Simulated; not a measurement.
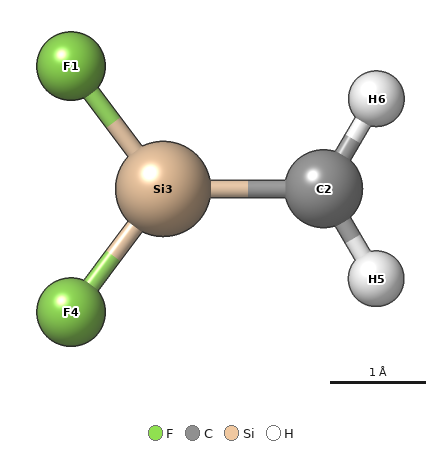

Fig. 1: The structure as given in the input (ball-and-stick view, seen on its broad side; atoms are numbered from 1 in the order of the input).

# Geometry relaxation of CH2F2Si

CH2F2Si, computed with RKS PBE0-D4/def2-TZVP.

Figures and captions count atoms from 1; the log counts them from 0 in places.

The input:
```yaml
crystal:
  periodic: [false, false, false]
  atoms:
    - {symbol: F, position_ang: [0.580854, -2.018509, 0.250697]}
    - {symbol: C, position_ang: [-0.665873, 0.665465, 0.355017]}
    - {symbol: Si, position_ang: [0.434833, -0.478880, -0.228133]}
    - {symbol: F, position_ang: [1.552754, -0.253158, -1.377357]}
    - {symbol: H, position_ang: [-0.670437, 1.686744, -0.049178]}
    - {symbol: H, position_ang: [-1.383696, 0.396903, 1.141889]}
basis:
  gaussian: {orbitals: def2-TZVP}
hamiltonian: {xc: pbe0, dispersion: d4}
relax: {f_tol: 0.005, max_steps: 200}
```

Run as:
```bash
dft run in.yaml --threads 2 --pin off --events-out ev --progress --plain --max-ram 4352MiB
```

The program's output:
```
Functional definition: PBE0
  name "PBE0"
  cite "Adamo & Barone, J. Chem. Phys. 110, 6158 (1999) doi:10.1063/1.478522"
  cite "Perdew, Burke & Ernzerhof, Phys. Rev. Lett. 77, 3865 (1996) doi:10.1103/PhysRevLett.77.3865"
  parent pbe
  parameter a = 0.25
  parameter kappa = 0.804
  parameter beta = 0.06672455060314922
  exchange = (1 - a)*pbe_x(kappa = kappa, mu = beta*pi^2/3) + a*exact_x
  correlation = pbe_c(beta = beta)
848 factors; their error is unknown
mean field evaluation 1: about -14366.4430 eV, gradient 6.7e1 eV
mean field evaluation 2: about -14353.3135 eV, gradient 9.0e1 eV
mean field evaluation 4: about -14375.6888 eV, gradient 8.7e0 eV
mean field evaluation 8: about -14375.8631 eV, gradient 2.3e-1 eV
mean field evaluation 16: about -14375.8631 eV, gradient 1.2e-5 eV
mean field -14375.86313395 eV, -528.3032258628 hartree, gradient 1.2e-5 eV, S^2 0.000000; 0 other end points of the search recorded, 0 dependent functions left out
the calculation of the forces begins
reference -14375.86315892 eV, -528.3032267804 hartree; 20, 20 occupied and 122, 122 virtual orbitals, 848 factors
relax step   1: F+E_penalty+E_count = -14375.94526408 eV  Δ(F+E_penalty+E_count) = +0.000e0 eV  max|allowed force component| = 1.456e0 eV/Å  Δτ_max = 0.0000 Å  (27 SCF iters, accepted)
these checks for a lower state are left out or cut short: starts, cluster_reference, orbital_swaps, neighbouring_geometries, increment
848 factors; their error is unknown
mean field -14375.92519047 eV, -528.3055063978 hartree, gradient 1.6e-5 eV, S^2 0.000000; 0 other end points of the search recorded, 0 dependent functions left out
the calculation of the forces begins
reference -14375.92521548 eV, -528.3055073167 hartree; 20, 20 occupied and 122, 122 virtual orbitals, 848 factors
relax step   2: F+E_penalty+E_count = -14376.00763911 eV  Δ(F+E_penalty+E_count) = -6.238e-2 eV  max|allowed force component| = 8.885e-1 eV/Å  Δτ_max = 0.0215 Å  (32 SCF iters, accepted)
these checks for a lower state are left out or cut short: starts, cluster_reference, orbital_swaps, neighbouring_geometries, increment
848 factors; their error is unknown
mean field -14375.95121798 eV, -528.3064628910 hartree, gradient 1.6e-5 eV, S^2 0.000000; 0 other end points of the search recorded, 0 dependent functions left out
the calculation of the forces begins
reference -14375.95124308 eV, -528.3064638133 hartree; 20, 20 occupied and 122, 122 virtual orbitals, 848 factors
relax step   3: F+E_penalty+E_count = -14376.03402462 eV  Δ(F+E_penalty+E_count) = -2.639e-2 eV  max|allowed force component| = 9.484e-2 eV/Å  Δτ_max = 0.0276 Å  (31 SCF iters, accepted)
these checks for a lower state are left out or cut short: starts, cluster_reference, orbital_swaps, neighbouring_geometries, increment
848 factors; their error is unknown
mean field evaluation 32: about -14375.8952 eV, gradient 1.6e-3 eV
mean field -14375.95108455 eV, -528.3064579874 hartree, gradient 1.5e-5 eV, S^2 0.000000; 0 other end points of the search recorded, 0 dependent functions left out
the calculation of the forces begins
reference -14375.95110963 eV, -528.3064589092 hartree; 20, 20 occupied and 122, 122 virtual orbitals, 848 factors
relax step   4: F+E_penalty+E_count = -14376.03387862 eV  Δ(F+E_penalty+E_count) = +1.460e-4 eV  max|allowed force component| = 6.441e-2 eV/Å  Δτ_max = 0.0103 Å  (32 SCF iters, rejected (line search))
these checks for a lower state are left out or cut short: starts, cluster_reference, orbital_swaps, neighbouring_geometries, increment
848 factors; their error is unknown
mean field -14375.95146810 eV, -528.3064720826 hartree, gradient 1.5e-5 eV, S^2 0.000000; 0 other end points of the search recorded, 0 dependent functions left out
the calculation of the forces begins
reference -14375.95149316 eV, -528.3064730037 hartree; 20, 20 occupied and 122, 122 virtual orbitals, 848 factors
relax step   5: F+E_penalty+E_count = -14376.03425655 eV  Δ(F+E_penalty+E_count) = -2.319e-4 eV  max|allowed force component| = 8.242e-2 eV/Å  Δτ_max = 0.0039 Å  (32 SCF iters, accepted)
these checks for a lower state are left out or cut short: starts, cluster_reference, orbital_swaps, neighbouring_geometries, increment
848 factors; their error is unknown
mean field -14375.95163213 eV, -528.3064781108 hartree, gradient 1.5e-5 eV, S^2 0.000000; 0 other end points of the search recorded, 0 dependent functions left out
the calculation of the forces begins
reference -14375.95165721 eV, -528.3064790324 hartree; 20, 20 occupied and 122, 122 virtual orbitals, 848 factors
relax step   6: F+E_penalty+E_count = -14376.03440770 eV  Δ(F+E_penalty+E_count) = -1.511e-4 eV  max|allowed force component| = 6.703e-3 eV/Å  Δτ_max = 0.0024 Å  (33 SCF iters, accepted)
these checks for a lower state are left out or cut short: starts, cluster_reference, orbital_swaps, neighbouring_geometries, increment
848 factors; their error is unknown
mean field -14375.95163852 eV, -528.3064783455 hartree, gradient 2.6e-5 eV, S^2 0.000000; 0 other end points of the search recorded, 0 dependent functions left out
the calculation of the forces begins
reference -14375.95166360 eV, -528.3064792672 hartree; 20, 20 occupied and 122, 122 virtual orbitals, 848 factors
relax step   7: F+E_penalty+E_count = -14376.03441543 eV  Δ(F+E_penalty+E_count) = -7.734e-6 eV  max|allowed force component| = 9.989e-4 eV/Å  Δτ_max = 0.0011 Å  (23 SCF iters, accepted)
848 factors; their error is unknown
mean field evaluation 64: about -14375.8925 eV, gradient 1.3e0 eV
```

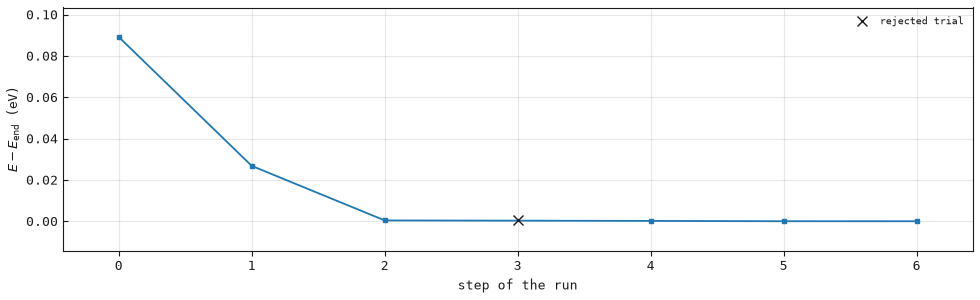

Fig. 2: Progress of the relaxation, step by step (the first geometry is step 0 here and step 1 in the log).

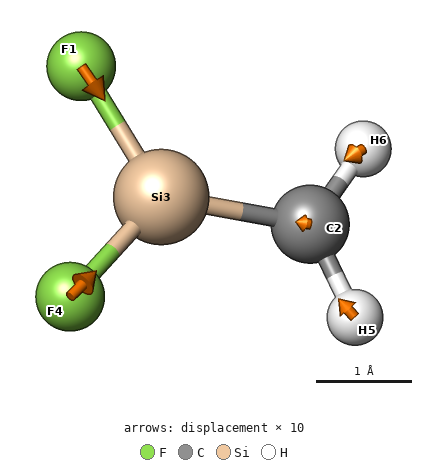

Fig. 3: The starting structure with the displacements as orange arrows, magnified 10 times (ball-and-stick view, seen at a tilt). The two geometries are laid on each other by the best rigid fit. The largest moves after the best rigid fit, 0.046 Å, are those of F1 and F4. By element the largest moves are F 0.046 Å, H 0.028 Å, C 0.017 Å, Si 0.001 Å. Among the contacts that change: F1–Si3 1.619 → 1.574 Å, C2–Si3 1.691 → 1.673 Å, C2–H5 1.098 → 1.081 Å. Over 6 geometry steps the energy falls by 0.089 eV. Largest force component: 1.5 eV/Å at the start, 0.001 eV/Å at the end. The line search rejected the trial step at point 3 (counted from 0) and went back. (Atoms are counted from 1 in the order of the input.)

```
mean field -14375.95163852 eV, -528.3064783455 hartree, gradient 2.6e-5 eV, S^2 0.000000; 1 other end points of the search recorded, 0 dependent functions left out
the calculation of the forces begins
reference -14375.95166360 eV, -528.3064792672 hartree; 20, 20 occupied and 122, 122 virtual orbitals, 848 factors
Total energy: -14376.03444051 eV, -528.3095212626 hartree
Atom 0 at     0.574582    -1.974825     0.239066 Å, force    -0.000430     0.000085    -0.000212 eV/Å
Atom 1 at    -0.654291     0.653929     0.348811 Å, force     0.000298    -0.000620     0.000177 eV/Å
Atom 2 at     0.433983    -0.477991    -0.227952 Å, force    -0.000472     0.000576     0.000999 eV/Å
Atom 3 at     1.520906    -0.257506    -1.345236 Å, force     0.000292     0.000120    -0.000327 eV/Å
Atom 4 at    -0.664156     1.660692    -0.044900 Å, force    -0.000115     0.000094    -0.000527 eV/Å
Atom 5 at    -1.362588     0.394266     1.123146 Å, force     0.000426    -0.000255    -0.000110 eV/Å
Dipole moment:    -0.010170     0.010521     0.005341 e Å
```

Trajectory as extended XYZ (Å, eV, eV/Å), 7 frames, from step=1 to step=7:
```
6
Properties=species:S:1:pos:R:3:forces:R:3 step=1 energy=-14375.94526
F     0.5809   -2.0185    0.2507   -0.1181   1.4564  -0.4723
C    -0.6659    0.6655    0.3550    0.0655  -0.0673  -0.0344
Si    0.4348   -0.4789   -0.2281    0.7066  -0.7345  -0.3754
F     1.5528   -0.2532   -1.3774   -1.0539  -0.2404   1.0951
H    -0.6704    1.6867   -0.0492    0.0025  -0.5594   0.2207
H    -1.3837    0.3969    1.1419    0.3974   0.1452  -0.4337
6
Properties=species:S:1:pos:R:3:forces:R:3 step=2 energy=-14376.00764
F     0.5771   -1.9980    0.2457   -0.0779   0.8885  -0.2823
C    -0.6614    0.6610    0.3527    0.1106  -0.1128  -0.0590
Si    0.4320   -0.4760   -0.2267    0.5280  -0.5483  -0.2801
F     1.5375   -0.2540   -1.3622   -0.6448  -0.1390   0.6661
H    -0.6663    1.6700   -0.0468   -0.0112  -0.1386   0.0659
H    -1.3704    0.3955    1.1303    0.0953   0.0502  -0.1105
6
Properties=species:S:1:pos:R:3:forces:R:3 step=3 energy=-14376.03403
F     0.5756   -1.9720    0.2367   -0.0039  -0.0948   0.0423
C    -0.6549    0.6545    0.3493    0.0007  -0.0003  -0.0012
Si    0.4331   -0.4770   -0.2271   -0.0417   0.0419   0.0208
F     1.5189   -0.2593   -1.3426    0.0662   0.0311  -0.0742
H    -0.6620    1.6604   -0.0470   -0.0169   0.0007   0.0160
H    -1.3622    0.3920    1.1237   -0.0044   0.0215  -0.0036
6
Properties=species:S:1:pos:R:3:forces:R:3 step=4 energy=-14376.03388 accepted=F
F     0.5693   -1.9756    0.2441    0.0381  -0.0064  -0.0336
C    -0.6522    0.6518    0.3477   -0.0091   0.0096   0.0050
Si    0.4363   -0.4804   -0.2292   -0.0618   0.0644   0.0333
F     1.5202   -0.2506   -1.3471    0.0147  -0.0486   0.0053
H    -0.6640    1.6592   -0.0449    0.0098  -0.0081  -0.0061
H    -1.3613    0.3941    1.1223    0.0084  -0.0109  -0.0039
6
Properties=species:S:1:pos:R:3:forces:R:3 step=5 energy=-14376.03426
F     0.5743   -1.9749    0.2384   -0.0053   0.0177  -0.0035
C    -0.6536    0.6528    0.3481   -0.0786   0.0810   0.0450
Si    0.4326   -0.4775   -0.2281    0.0824  -0.0801  -0.0372
F     1.5216   -0.2570   -1.3441   -0.0155  -0.0002   0.0096
H    -0.6648    1.6601   -0.0457    0.0031  -0.0185   0.0044
H    -1.3616    0.3951    1.1243    0.0139   0.0001  -0.0183
6
Properties=species:S:1:pos:R:3:forces:R:3 step=6 energy=-14376.03441
F     0.5744   -1.9751    0.2385    0.0013   0.0006   0.0024
C    -0.6539    0.6540    0.3492   -0.0007  -0.0015  -0.0028
Si    0.4348   -0.4778   -0.2272   -0.0067   0.0012  -0.0035
F     1.5208   -0.2576   -1.3454    0.0016   0.0010   0.0016
H    -0.6648    1.6604   -0.0452    0.0036   0.0019  -0.0010
H    -1.3628    0.3947    1.1230    0.0009  -0.0031   0.0033
6
Properties=species:S:1:pos:R:3:forces:R:3 step=7 energy=-14376.03442
F     0.5746   -1.9748    0.2391   -0.0004   0.0001  -0.0002
C    -0.6543    0.6539    0.3488    0.0003  -0.0006   0.0002
Si    0.4340   -0.4780   -0.2280   -0.0005   0.0006   0.0010
F     1.5209   -0.2575   -1.3452    0.0003   0.0001  -0.0003
H    -0.6642    1.6607   -0.0449   -0.0001   0.0001  -0.0005
H    -1.3626    0.3943    1.1231    0.0004  -0.0003  -0.0001
```

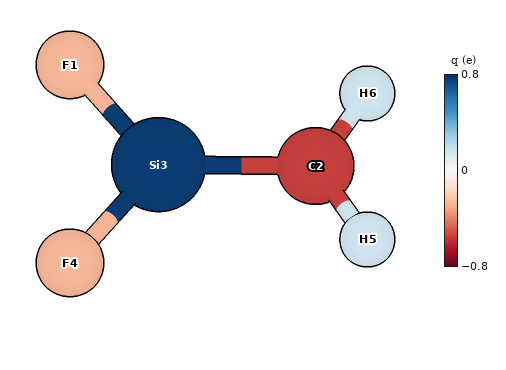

Fig. 4: Mulliken charges, as the colour of each atom (ball-and-stick view, seen at a tilt; atoms are numbered from 1 in the order of the input). By element: F −0.27, C −0.55, Si +0.76 and H +0.16 e.

Key numbers:

| quantity | value |
| --- | --- |
| outcome | converged |
| total energy | −14376.0344 eV |
| mean-field energy | −14375.9517 eV |
| dispersion energy | −0.0828 eV |
| SCF solution under orbital rotations | stable |
| largest force (length of the vector) at the end | 0.001 eV/Å |
| dipole moment | 0.07 D |
| hardware | 2 threads of Arm Neoverse V1, 95 GiB of memory available, shared host |
| wall time | 20 s (CPU time 37 s) |
| peak memory | 0.23 GiB |
